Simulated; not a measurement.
**Energy of MgO₂ along a shift of atoms along one path**

System: MgO₂ (3 atoms in the cell).
Method: DFT PBE, scalar-relativistic, plane waves, PAW, PAW set soft_1, no spin polarisation.

The 5 runs differ only in the geometry, by a shift of atoms along one path in a fixed cell. The shift s is measured from run 3: O3 moves along the Cartesian direction (0.00, 1.00, 0.00), and O2 with it in fixed proportion. The structure derives from a Materials Project entry.

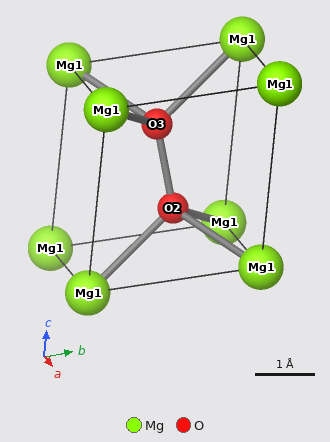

Figure 1. The structure of run 3 (ball-and-stick view of the cell of the calculation, set on other vectors, seen slightly off an axis; atoms are numbered from 1 in the order of the input).

## Input of run 3
```yaml
crystal:
  lattice:
    - [1.6032181857, 0.9256184511, 3.4865329074]
    - [-1.6032181857, 0.9256184511, 3.4865329074]
    - [0.0, -1.8512369021, 3.4865329074]
  atoms:
    - { symbol: Mg, position: [0.0, 0.0, 0.0] }
    - { symbol: O, position: [0.4070459827, 0.4507081621, 0.4288770724] }
    - { symbol: O, position: [0.5929540173, 0.5492918379, 0.5711229276] }
basis:
  ecutwfc: 520.0
kpoints:
  mp_grid: { grid: [12, 12, 12] }
hamiltonian:
  xc: pbe
  pseudopotentials: { kind: paw, paw: { folder: soft_1 } }
scf:
  occupations: { method: gaussian, width: 0.05 }
output:
  forces: true
  stress: true
  eigenvalues: true
```

Command:
```bash
dft run input.yaml --threads 1 --pin off --max-ram 2048MiB --backend cpu --events-out ev --progress --plain --runs-dir out
```

Lattice vectors (Å) and fractional positions of run 3:
```
   1.603218    0.925618    3.486533
  -1.603218    0.925618    3.486533
   0.000000   -1.851237    3.486533
Mg  0.000000  0.000000  0.000000
O   0.407046  0.450708  0.428877
O   0.592954  0.549292  0.571123
```

Run 4 differs from it as follows:
```diff
-    - { symbol: O, position: [0.4070459827, 0.4507081621, 0.4288770724] }
-    - { symbol: O, position: [0.5929540173, 0.5492918379, 0.5711229276] }
+    - { symbol: O, position: [0.40074389, 0.4444060693, 0.4414812579] }
+    - { symbol: O, position: [0.59925611, 0.5555939307, 0.5585187421] }
```

## Results, with one run withheld

| run | shift s of O3 (Å) | free energy per atom, from the lowest run given (meV) | pressure (GPa) | gap on the mesh (eV) | force along the path (eV/Å) |
| --- | --- | --- | --- | --- | --- |
| 1 | −0.1050 | 23.49 | −0.40 | 2.02 | 1.219 |
| 2 | −0.0350 | 3.58 | −0.17 | 2.15 | 0.494 |
| 3 | 0.0000 | 0.00 | −0.16 | 2.21 | 0.113 |
| 4 | 0.0350 | ? | ? | ? | ? |
| 5 | 0.0700 | 7.98 | −0.34 | 2.16 | −0.856 |

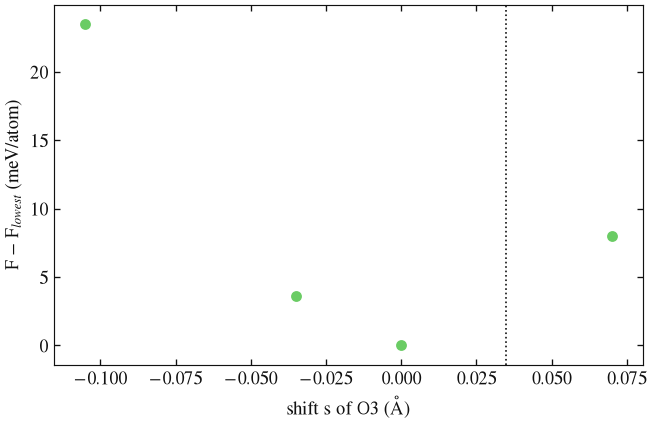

Figure 2. Free energy per atom of the runs given; the dotted line marks run 4.

Fit the runs given and predict run 4.

A quadratic polynomial in the coordinate, fitted to the 4 runs given, misses them by at most 0.23 meV per atom. With x = s + 0.0175, it reads F = 1.209 − 89.154 x + 1897.3 x² (meV per atom). At run 4 it gives 1.76 meV per atom, and the run itself gives 1.18. The slope of the fit gives a force −dF/ds of −0.330 eV/Å along the path (summed over the atoms that move), and the printed forces give −0.327 eV/Å. The fit has its minimum at s = 0.0060 Å. So low a polynomial doesn't follow these energies more closely. The gap on the mesh lies between 2.02 eV (run 1) and 2.22 eV (run 4); run 4 has 2.22 eV. These are gaps of this functional on this mesh, which can miss the band edges; they aren't the measured gap.

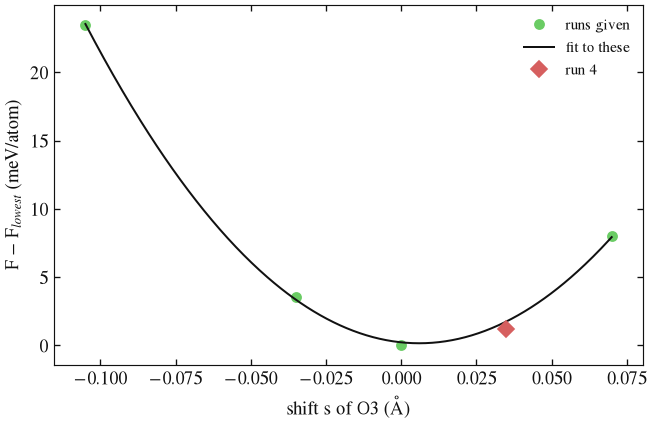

Figure 3. The fit and the withheld run.

## Output, shortened to warnings, some set-up lines, iterations and results (run 4)
```
Basis set: ecut = 520 eV, 811 PW (Γ), exchange–correlation on 60×60×60 points (8 copies of the dense FFT grid, shifted against one another)
Symmetry: 2 space group operations
k-points: 868 of 1728
Initial density: superposition of atomic densities (chi_scale 0.1, normalization cell, long waves kept (reshape's long-wave potential 0.01 eV rms))
[...]
SCF iter   1: F=—  HF=-3059.727108 eV  |F-HF|=—  |Δ(HF+E_count)|=         —  Δρ=1.34e-1  dr2=3.31e0  ethr=3.10e-3  ⟨swp⟩=6.0  Hψ=76925  notcnv=0
SCF iter   2: F=—  HF=-3058.593059 eV  |F-HF|=—  |Δ(HF+E_count)|=    1.13e0  Δρ=5.33e-2  dr2=3.42e-1  ethr=3.10e-3  ⟨swp⟩=3.0  Hψ=34376  notcnv=0
SCF iter   3: F=—  HF=-3058.547927 eV  |F-HF|=—  |Δ(HF+E_count)|=   4.51e-2  Δρ=1.18e-2  dr2=1.50e-2  ethr=1.55e-3  ⟨swp⟩=3.1  Hψ=24459  notcnv=0  defer=4
SCF iter   4: F=—  HF=-3058.553008 eV  |F-HF|=—  |Δ(HF+E_count)|=   5.08e-3  Δρ=1.02e-3  dr2=2.45e-4  ethr=6.82e-5  ⟨swp⟩=2.0  Hψ=30738  notcnv=0
SCF iter   5: F=—  HF=-3058.553211 eV  |F-HF|=—  |Δ(HF+E_count)|=   2.02e-4  Δρ=2.78e-4  dr2=1.55e-5  ethr=1.11e-6  ⟨swp⟩=2.3  Hψ=18550  notcnv=0
SCF iter   6: F=—  HF=-3058.553231 eV  |F-HF|=—  |Δ(HF+E_count)|=   2.03e-5  Δρ=2.44e-5  dr2=5.47e-8  ethr=4.55e-10  ⟨swp⟩=5.1  Hψ=78925  notcnv=0
SCF iter   7: F=-3058.553231 eV  HF=-3058.553231 eV  |F-HF|=7.05e-9  |Δ(HF+E_count)|=   6.72e-8  Δρ=7.16e-6  dr2=9.51e-9  ethr=2.48e-10  ⟨swp⟩=2.0  Hψ=48460  notcnv=0
SCF 1 converged in 7 iterations: F = -3058.553231 eV  dr2 = 9.51e-9
SCF converged after 7 iterations
Free energy (F): -3058.553231 eV
Harris-Foulkes:  -3058.553231 eV  (|F-HF|=7.05e-9)
Internal energy: -3058.553231 eV  (E = F + TS)
E sigma→0 (E₀):  -3058.553231 eV
Fermi energy:    7.554312 eV
--- Per-component energies (eV) ---
  E_band       = -355.130701
  E_kinetic    = 407.439745
  E_local      = -2229.157039  (includes V_loc(G=0)·N_el)
  E_nonlocal   = 299.922669
  E_hartree    = 756.152202
  E_xc         = -170.125969
  E_vxc        = -217.405273  (∫ρ·V_xc dr)
  E_paw        = -625.179231  (= ΣΔE_a)
  E_vpaw       = -128.233824  (= ΣTr[D̂ρ^β])
  E_aug_tail   = 0.000386  (compensation charges beyond the density's cutoff)
  E_ewald      = -1497.605994
  E_smearing   = -0.000000  (= −TS)
  E_closure    = -0.000000  (closes the sum)
  Σ components = -3058.553231   (vs F -3058.553231, Δ=0.00e0)
--- Forces (eV/Å), atoms counted from 1 ---
  atom   1  Mg     0.00000000     0.00000000     0.00000000
  atom   2  O      0.35524316     0.16368202     0.19710113
  atom   3  O     -0.35524316    -0.16368202    -0.19710113
  max |Σ_I F_I| component: 0.00e0 eV/Å
--- Stress (GPa, compression-positive) ---
       -0.812642      -2.534262       1.325827
       -2.534264       1.696629       0.562969
        1.325828       0.562972      -1.571676
  P = ⅓ Tr σ = -0.2292 GPa (-2.292 kbar)
```

Timing: 5 timed runs behind this (PBE single point; inputs of 3 atoms) took 31 to 33 s of wall time each (median 32 s), on one thread of Intel Xeon Platinum 8259CL (Skylake/Cascade Lake). The hosts were shared, and the program was a development build.
